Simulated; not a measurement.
Geometry relaxation, with input and output: SiNH₆SF (part 1 of 2)

The run: geometry relaxation of SiNH₆SF. Method and program: RKS PBE0-D4/def2-TZVP.

The geometry is a transition state displaced along its imaginary mode. The reaction was set up to form Si1–S7 and F2–H6 and to break Si1–F2 and H6–S7 (atoms counted from 1 in the order of the input); sticks are drawn by distance alone. Figures and captions count atoms from 1; the log counts them from 0 in places.

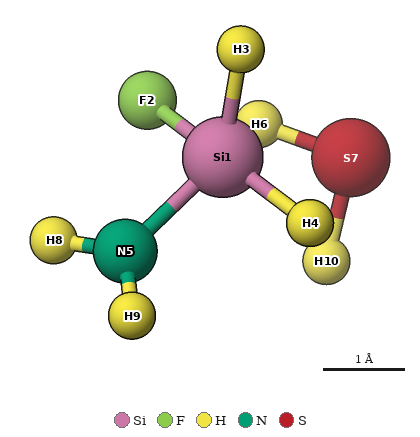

**Figure 1.** The starting structure (ball-and-stick view, seen at a tilt; atoms are numbered from 1 in the order of the input). Bond lengths as drawn: F–Si 1.69 Å, H–N 1.00 Å, H–S 1.24 to 1.34 Å, H–Si 1.49 to 1.54 Å and N–Si 1.69 Å.

Input:
```yaml
crystal:
  periodic: [false, false, false]
  atoms:
    - {symbol: Si, position_ang: [-0.560918, 0.359886, -0.139587]}
    - {symbol: F, position_ang: [-0.455459, -1.120380, -0.948009]}
    - {symbol: H, position_ang: [-1.561963, 0.843701, -1.131852]}
    - {symbol: H, position_ang: [-0.176674, 1.688938, 0.529642]}
    - {symbol: N, position_ang: [-0.692919, -0.504215, 1.307929]}
    - {symbol: H, position_ang: [1.074984, -0.521750, -1.490143]}
    - {symbol: S, position_ang: [1.628311, 0.585544, -1.366994]}
    - {symbol: H, position_ang: [-0.854433, -1.493552, 1.283331]}
    - {symbol: H, position_ang: [-0.701566, -0.072135, 2.212694]}
    - {symbol: H, position_ang: [2.300736, 0.233963, -0.257111]}
basis:
  gaussian: {orbitals: def2-TZVP}
hamiltonian: {xc: pbe0, dispersion: d4}
relax: {f_tol: 0.005, max_steps: 200}
```

Machine: 4 threads of AMD EPYC, 31 GiB of memory available, shared host.

Command:
```bash
dft run in.yaml --threads 4 --pin off --events-out ev --progress --plain --max-ram 9574MiB
```

Log:
```
Functional definition: PBE0
  name "PBE0"
  cite "Adamo & Barone, J. Chem. Phys. 110, 6158 (1999) doi:10.1063/1.478522"
  cite "Perdew, Burke & Ernzerhof, Phys. Rev. Lett. 77, 3865 (1996) doi:10.1103/PhysRevLett.77.3865"
  parent pbe
  parameter a = 0.25
  parameter kappa = 0.804
  parameter beta = 0.06672455060314922
  exchange = (1 - a)*pbe_x(kappa = kappa, mu = beta*pi^2/3) + a*exact_x
  correlation = pbe_c(beta = beta)
1114 factors; their error is unknown
mean field evaluation 1: about -23001.9729 eV, gradient 6.5e1 eV
mean field evaluation 2: about -22988.9938 eV, gradient 9.7e1 eV
mean field evaluation 4: about -23009.5076 eV, gradient 3.5e0 eV
mean field evaluation 8: about -23009.6000 eV, gradient 2.3e-1 eV
mean field evaluation 16: about -23009.6001 eV, gradient 6.8e-5 eV
mean field -23009.60010765 eV, -845.5872074892 hartree, gradient 6.8e-5 eV, S^2 0.000000; 0 other end points of the search recorded, 0 dependent functions left out
the calculation of the forces begins
reference -23009.60013628 eV, -845.5872085412 hartree; 26, 26 occupied and 146, 146 virtual orbitals, 1114 factors
relax step   1: F+E_penalty+E_count = -23009.77268443 eV  Δ(F+E_penalty+E_count) = +0.000e0 eV  max|allowed force component| = 3.438e0 eV/Å  Δτ_max = 0.0000 Å  (26 SCF iters, accepted)
these checks for a lower state are left out or cut short: starts, cluster_reference, orbital_swaps, neighbouring_geometries, increment
1114 factors; their error is unknown
mean field -23009.96210712 eV, -845.6005107242 hartree, gradient 2.3e-5 eV, S^2 0.000000; 0 other end points of the search recorded, 0 dependent functions left out
[... from here on the field's lines of each further geometry are left out, up to the last ...]
relax step   2: F+E_penalty+E_count = -23010.13274748 eV  Δ(F+E_penalty+E_count) = -3.601e-1 eV  max|allowed force component| = 9.354e-1 eV/Å  Δτ_max = 0.1978 Å  (29 SCF iters, accepted)
relax step   3: F+E_penalty+E_count = -23010.27663872 eV  Δ(F+E_penalty+E_count) = -1.439e-1 eV  max|allowed force component| = 5.701e-1 eV/Å  Δτ_max = 0.1955 Å  (29 SCF iters, accepted)
relax step   4: F+E_penalty+E_count = -23010.40217898 eV  Δ(F+E_penalty+E_count) = -1.255e-1 eV  max|allowed force component| = 7.308e-1 eV/Å  Δτ_max = 0.1936 Å  (29 SCF iters, accepted)
relax step   5: F+E_penalty+E_count = -23010.62315438 eV  Δ(F+E_penalty+E_count) = -2.210e-1 eV  max|allowed force component| = 4.714e-1 eV/Å  Δτ_max = 0.1969 Å  (30 SCF iters, accepted)
relax step   6: F+E_penalty+E_count = -23010.85426894 eV  Δ(F+E_penalty+E_count) = -2.311e-1 eV  max|allowed force component| = 5.016e-1 eV/Å  Δτ_max = 0.1903 Å  (30 SCF iters, accepted)
relax step   7: F+E_penalty+E_count = -23011.02889565 eV  Δ(F+E_penalty+E_count) = -1.746e-1 eV  max|allowed force component| = 7.037e-1 eV/Å  Δτ_max = 0.1933 Å  (28 SCF iters, accepted)
relax step   8: F+E_penalty+E_count = -23011.14109447 eV  Δ(F+E_penalty+E_count) = -1.122e-1 eV  max|allowed force component| = 4.356e-1 eV/Å  Δτ_max = 0.1999 Å  (30 SCF iters, accepted)
relax step   9: F+E_penalty+E_count = -23011.20380577 eV  Δ(F+E_penalty+E_count) = -6.271e-2 eV  max|allowed force component| = 4.364e-1 eV/Å  Δτ_max = 0.2000 Å  (28 SCF iters, accepted)
relax step  10: F+E_penalty+E_count = -23011.24860357 eV  Δ(F+E_penalty+E_count) = -4.480e-2 eV  max|allowed force component| = 2.881e-1 eV/Å  Δτ_max = 0.2000 Å  (36 SCF iters, accepted)
relax step  11: F+E_penalty+E_count = -23011.26145121 eV  Δ(F+E_penalty+E_count) = -1.285e-2 eV  max|allowed force component| = 2.195e-1 eV/Å  Δτ_max = 0.0489 Å  (30 SCF iters, accepted)
relax step  12: F+E_penalty+E_count = -23011.26475188 eV  Δ(F+E_penalty+E_count) = -3.301e-3 eV  max|allowed force component| = 7.717e-1 eV/Å  Δτ_max = 0.1904 Å  (36 SCF iters, accepted)
relax step  13: F+E_penalty+E_count = -23011.30334070 eV  Δ(F+E_penalty+E_count) = -3.859e-2 eV  max|allowed force component| = 1.160e-1 eV/Å  Δτ_max = 0.1479 Å  (29 SCF iters, accepted)
relax step  14: F+E_penalty+E_count = -23011.30601121 eV  Δ(F+E_penalty+E_count) = -2.671e-3 eV  max|allowed force component| = 6.236e-2 eV/Å  Δτ_max = 0.0942 Å  (30 SCF iters, accepted)
relax step  15: F+E_penalty+E_count = -23011.30762680 eV  Δ(F+E_penalty+E_count) = -1.616e-3 eV  max|allowed force component| = 2.983e-2 eV/Å  Δτ_max = 0.0558 Å  (30 SCF iters, accepted)
relax step  16: F+E_penalty+E_count = -23011.30834146 eV  Δ(F+E_penalty+E_count) = -7.147e-4 eV  max|allowed force component| = 1.060e-1 eV/Å  Δτ_max = 0.1012 Å  (30 SCF iters, accepted)
relax step  17: F+E_penalty+E_count = -23011.30897828 eV  Δ(F+E_penalty+E_count) = -6.368e-4 eV  max|allowed force component| = 6.761e-2 eV/Å  Δτ_max = 0.0408 Å  (31 SCF iters, accepted)
relax step  18: F+E_penalty+E_count = -23011.30946129 eV  Δ(F+E_penalty+E_count) = -4.830e-4 eV  max|allowed force component| = 1.243e-2 eV/Å  Δτ_max = 0.0620 Å  (30 SCF iters, accepted)
relax step  19: F+E_penalty+E_count = -23011.30976493 eV  Δ(F+E_penalty+E_count) = -3.036e-4 eV  max|allowed force component| = 6.526e-2 eV/Å  Δτ_max = 0.1146 Å  (29 SCF iters, accepted)
relax step  20: F+E_penalty+E_count = -23011.30994802 eV  Δ(F+E_penalty+E_count) = -1.831e-4 eV  max|allowed force component| = 4.096e-2 eV/Å  Δτ_max = 0.0229 Å  (31 SCF iters, accepted)
relax step  21: F+E_penalty+E_count = -23011.31015625 eV  Δ(F+E_penalty+E_count) = -2.082e-4 eV  max|allowed force component| = 2.233e-2 eV/Å  Δτ_max = 0.0458 Å  (30 SCF iters, accepted)
relax step  22: F+E_penalty+E_count = -23011.31023174 eV  Δ(F+E_penalty+E_count) = -7.549e-5 eV  max|allowed force component| = 6.980e-2 eV/Å  Δτ_max = 0.0774 Å  (30 SCF iters, accepted)
relax step  23: F+E_penalty+E_count = -23011.31036595 eV  Δ(F+E_penalty+E_count) = -1.342e-4 eV  max|allowed force component| = 1.477e-2 eV/Å  Δτ_max = 0.0066 Å  (32 SCF iters, accepted)
relax step  24: F+E_penalty+E_count = -23011.31039154 eV  Δ(F+E_penalty+E_count) = -2.560e-5 eV  max|allowed force component| = 1.023e-2 eV/Å  Δτ_max = 0.0102 Å  (32 SCF iters, accepted)
relax step  25: F+E_penalty+E_count = -23011.31043723 eV  Δ(F+E_penalty+E_count) = -4.569e-5 eV  max|allowed force component| = 8.622e-3 eV/Å  Δτ_max = 0.0281 Å  (31 SCF iters, accepted)
relax step  26: F+E_penalty+E_count = -23011.31041984 eV  Δ(F+E_penalty+E_count) = +1.740e-5 eV  max|allowed force component| = 4.845e-2 eV/Å  Δτ_max = 0.0631 Å  (30 SCF iters, rejected (line search))
relax step  27: F+E_penalty+E_count = -23011.31047437 eV  Δ(F+E_penalty+E_count) = -3.714e-5 eV  max|allowed force component| = 9.410e-3 eV/Å  Δτ_max = 0.0307 Å  (31 SCF iters, accepted)
relax step  28: F+E_penalty+E_count = -23011.31047929 eV  Δ(F+E_penalty+E_count) = -4.922e-6 eV  max|allowed force component| = 2.971e-2 eV/Å  Δτ_max = 0.0451 Å  (31 SCF iters, accepted)
relax step  29: F+E_penalty+E_count = -23011.31050447 eV  Δ(F+E_penalty+E_count) = -2.517e-5 eV  max|allowed force component| = 1.078e-2 eV/Å  Δτ_max = 0.0043 Å  (23 SCF iters, accepted)
relax step  30: F+E_penalty+E_count = -23011.31051390 eV  Δ(F+E_penalty+E_count) = -9.439e-6 eV  max|allowed force component| = 2.191e-3 eV/Å  Δτ_max = 0.0092 Å  (32 SCF iters, accepted)
relax step  31: F+E_penalty+E_count = -23011.31052943 eV  Δ(F+E_penalty+E_count) = -1.552e-5 eV  max|allowed force component| = 8.565e-4 eV/Å  Δτ_max = 0.0267 Å  (31 SCF iters, accepted)
relax step  32: F+E_penalty+E_count = -23011.30556526 eV  Δ(F+E_penalty+E_count) = +4.964e-3 eV  max|allowed force component| = 3.419e-1 eV/Å  Δτ_max = 0.1960 Å  (28 SCF iters, rejected (line search))
relax step  33: F+E_penalty+E_count = -23011.31053741 eV  Δ(F+E_penalty+E_count) = -7.984e-6 eV  max|allowed force component| = 1.139e-3 eV/Å  Δτ_max = 0.0101 Å  (31 SCF iters, accepted)
the calculation of the forces begins
reference -23011.18732555 eV, -845.6455366709 hartree; 26, 26 occupied and 146, 146 virtual orbitals, 1114 factors
relax step  34: F+E_penalty+E_count = -23011.31054500 eV  Δ(F+E_penalty+E_count) = -7.586e-6 eV  max|allowed force component| = 1.306e-3 eV/Å  Δτ_max = 0.0085 Å  (32 SCF iters, accepted)
1114 factors; their error is unknown
mean field evaluation 256: about -23011.1172 eV, gradient 2.6e-1 eV
```

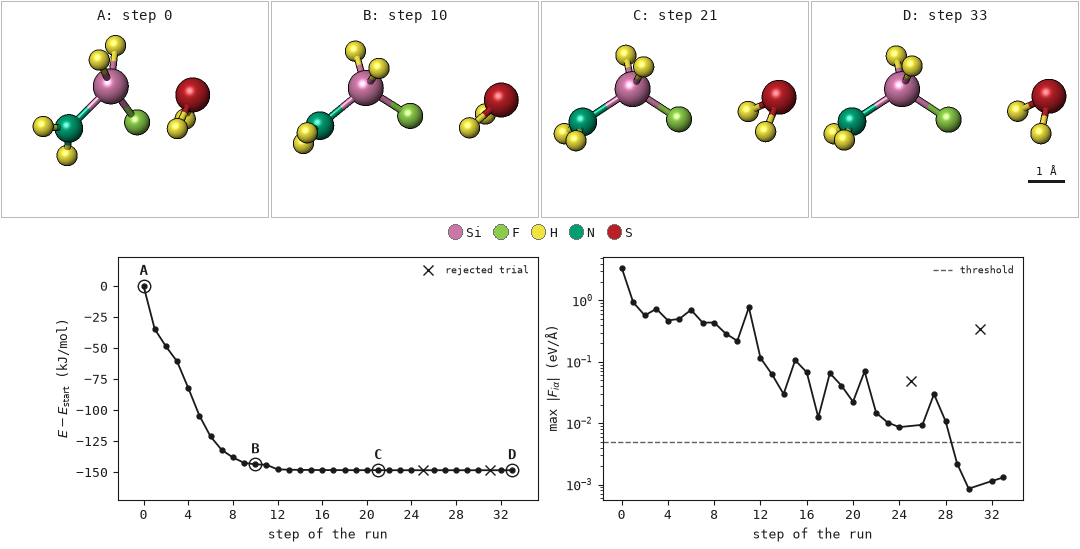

**Figure 2.** Frames of the relaxation (ball-and-stick view, seen at a tilt) above the curves, on which the letters mark them (the first geometry is step 0 here and step 1 in the log).

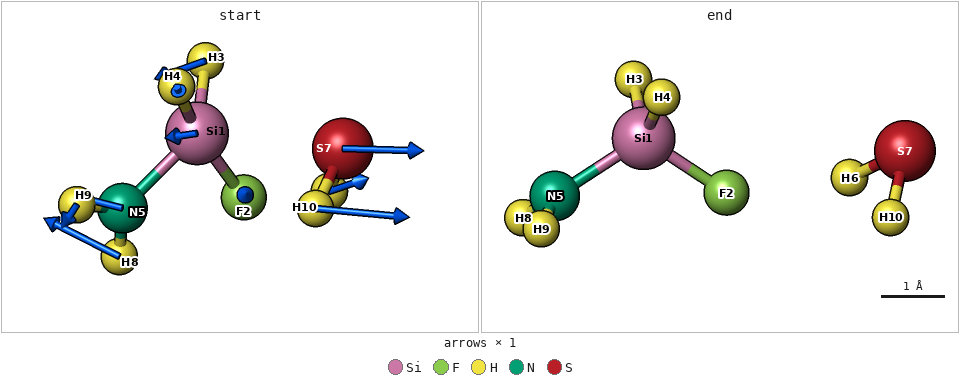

**Figure 3.** Before (left) and after (right) the relaxation, at one scale (ball-and-stick view, seen at a tilt). The blue arrows give the displacements, at true length. After 33 geometry steps the energy has fallen by 148.4 kJ/mol. The largest force component goes from 3.4 to 0.0013 eV/Å. The line search rejected the trial steps at points 25, 31 (counted from 0) and went back. H10 moves most after the best rigid fit: 1.58 Å. By element the largest moves are H 1.58 Å, S 1.39 Å, N 0.85 Å, Si 0.60 Å, F 0.52 Å. Distances before and after: H6–S7 1.244 → 1.343 Å, Si1–F2 1.690 → 1.612 Å, Si1–H4 1.537 → 1.478 Å, Si1–H3 1.490 → 1.478 Å. Among the angles that change: F2–Si1–H4 161.8° → 105.5°, F2–Si1–N5 88.1° → 114.2°, H3–Si1–N5 133.1° → 108.7°. (Atoms are counted from 1 in the order of the input.)

```
mean field -23011.18729239 eV, -845.6455354522 hartree, gradient 3.4e-5 eV, S^2 0.000000; 1 other end points of the search recorded, 0 dependent functions left out
the calculation of the forces begins
reference -23011.18732555 eV, -845.6455366709 hartree; 26, 26 occupied and 146, 146 virtual orbitals, 1114 factors
Total energy: -23011.31057816 eV, -845.6500661208 hartree
Atom 0 at    -1.045520     0.164417     0.157896 Å, force     0.000655    -0.000165    -0.000542 eV/Å
Atom 1 at    -0.111954    -0.807867    -0.726366 Å, force    -0.000770     0.000541     0.000933 eV/Å
Atom 2 at    -2.282751     0.341743    -0.631847 Å, force    -0.000152    -0.000047     0.000045 eV/Å
Atom 3 at    -0.258851     1.400375     0.350810 Å, force    -0.000582     0.000078    -0.000174 eV/Å
Atom 4 at    -1.456753    -0.460201     1.677331 Å, force     0.000040    -0.001306     0.000221 eV/Å
Atom 5 at     1.779742    -0.074521    -1.761933 Å, force    -0.000011     0.000001     0.000052 eV/Å
Atom 6 at     2.777371     0.739560    -2.142868 Å, force    -0.000534     0.000613    -0.000363 eV/Å
Atom 7 at    -2.170371    -1.159644     1.795299 Å, force     0.000424     0.000663    -0.000497 eV/Å
Atom 8 at    -0.821458    -0.434642     2.457100 Å, force     0.000350     0.000461    -0.000297 eV/Å
Atom 9 at     3.590643     0.290779    -1.175523 Å, force     0.000579    -0.000839     0.000623 eV/Å
Dipole moment:    -0.259188    -0.202740     0.598809 e Å
```

Trajectory as extended XYZ (Å, eV, eV/Å), 21 of the 34 frames kept, from step=1 to step=34:
```
10
Properties=species:S:1:pos:R:3:forces:R:3 step=1 energy=-23009.77268
Si   -0.5609    0.3599   -0.1396   -0.7308   0.4881   0.4425
F    -0.4555   -1.1204   -0.9480    0.0309  -0.1643  -0.3449
H    -1.5620    0.8437   -1.1319   -0.0813   0.1249   0.1121
H    -0.1767    1.6889    0.5296    0.0634  -0.3715  -0.2720
N    -0.6929   -0.5042    1.3079   -0.0701   0.1575   0.2923
H     1.0750   -0.5218   -1.4901   -0.8919  -3.4382  -0.7688
S     1.6283    0.5855   -1.3670    1.8284   3.3896   0.2153
H    -0.8544   -1.4936    1.2833   -0.1109  -0.1006   0.2496
H    -0.7016   -0.0721    2.2127   -0.0110  -0.0656   0.0945
H     2.3007    0.2340   -0.2571   -0.0267  -0.0198  -0.0206
10
Properties=species:S:1:pos:R:3:forces:R:3 step=3 energy=-23010.27664
Si   -0.6383    0.3497   -0.1067   -0.2201  -0.5316  -0.1221
F    -0.4747   -1.0967   -0.9752    0.0820   0.5701   0.1931
H    -1.6725    0.8672   -1.0446   -0.1321   0.0258   0.1418
H    -0.1380    1.6384    0.4977    0.0938  -0.1031  -0.0919
N    -0.7618   -0.4990    1.3600   -0.1263   0.0199   0.0192
H     1.3667   -0.6239   -1.7248    0.3388   0.4125  -0.0426
S     1.6684    0.6551   -1.3744    0.0804  -0.4527  -0.2683
H    -0.9447   -1.4878    1.3732   -0.0906   0.0364   0.1365
H    -0.7208   -0.0590    2.2610   -0.0175  -0.0194   0.0303
H     2.3158    0.2560   -0.2663   -0.0083   0.0422   0.0040
10
Properties=species:S:1:pos:R:3:forces:R:3 step=4 energy=-23010.40218
Si   -0.6748    0.3429   -0.0818   -0.2322  -0.7308  -0.2799
F    -0.4497   -1.0623   -0.9807   -0.0164   0.6896   0.3690
H    -1.7404    0.8728   -0.9779   -0.1259  -0.0471   0.1603
H    -0.1259    1.6178    0.4933    0.2364  -0.1090  -0.1538
N    -0.8067   -0.5004    1.3889   -0.1281   0.0301  -0.0213
H     1.5268   -0.6465   -1.8312    0.2243   0.5620   0.1234
S     1.7196    0.6444   -1.4359    0.1691  -0.4377  -0.1917
H    -1.0083   -1.4853    1.4176   -0.0901   0.0392   0.0948
H    -0.7447   -0.0577    2.2876   -0.0204  -0.0131   0.0124
H     2.3040    0.2744   -0.2800   -0.0168   0.0168  -0.1132
10
Properties=species:S:1:pos:R:3:forces:R:3 step=6 energy=-23010.85427
Si   -0.8170    0.2882   -0.0278   -0.1703   0.2020   0.4656
F    -0.4238   -0.9530   -0.9726    0.1873   0.1084  -0.1625
H    -1.9807    0.8318   -0.7839   -0.0571  -0.1035   0.1882
H     0.0086    1.4886    0.3626   -0.0859  -0.3974  -0.3060
N    -0.9511   -0.5146    1.4650   -0.1430   0.0300   0.0954
H     1.8248   -0.5965   -1.9852    0.0321   0.1096   0.0101
S     1.9845    0.6824   -1.6031    0.4918  -0.1590   0.2641
H    -1.2068   -1.4859    1.5456   -0.0834   0.1472   0.0442
H    -0.8111   -0.0548    2.3495   -0.0390  -0.0797  -0.0975
H     2.3726    0.3139   -0.3501   -0.1326   0.1424  -0.5016
```

The PBE0-D4/def2-TZVP run behind this (10 atoms in its input) needed 61 s on 4 threads of AMD EPYC 7R43. The machine was shared, and the program was a development build.
